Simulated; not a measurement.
# Relaxation around Y on the Ca site in CaO

Y on the Ca site in CaO, a crystal with space group Fm3̄m: charge state +1, in a supercell of 54 atoms. The atoms were relaxed with r²SCAN.

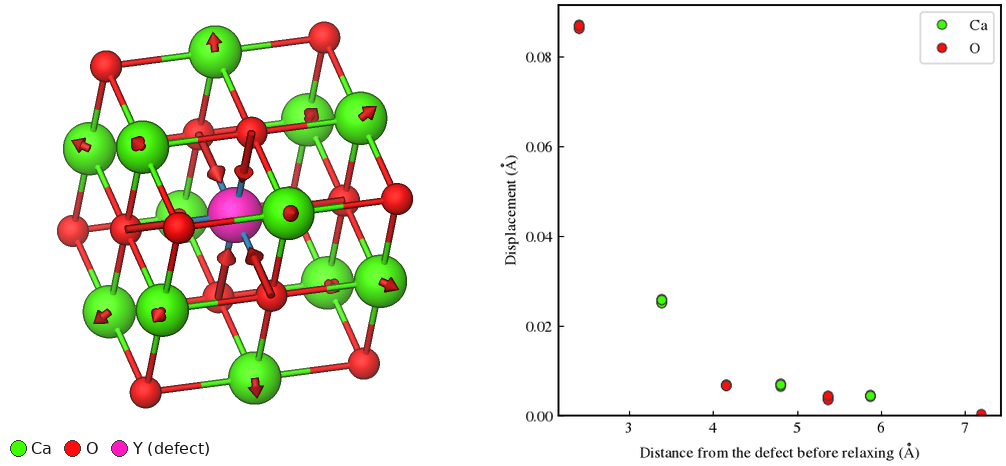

Left: the surroundings of the defect before relaxing, with arrows 17 times as long as the displacements. Right: how far each other atom moves.

The nearest neighbours of the Y atom are six O. Their distance from it shrinks from 2.40 to 2.31 Å on average. The largest displacement of another atom is 0.09 Å; beyond 5.1 Å, half the shortest distance between a defect and its periodic image, no atom moves by more than 0.01 Å.

Measured cost: 84 s on 4 threads of Arm Neoverse V1, shared host (relaxation of atoms, r2SCAN, Ca26YO27, 54 atoms, charge +1, k-mesh 1×1×1, cutoff 500 eV).
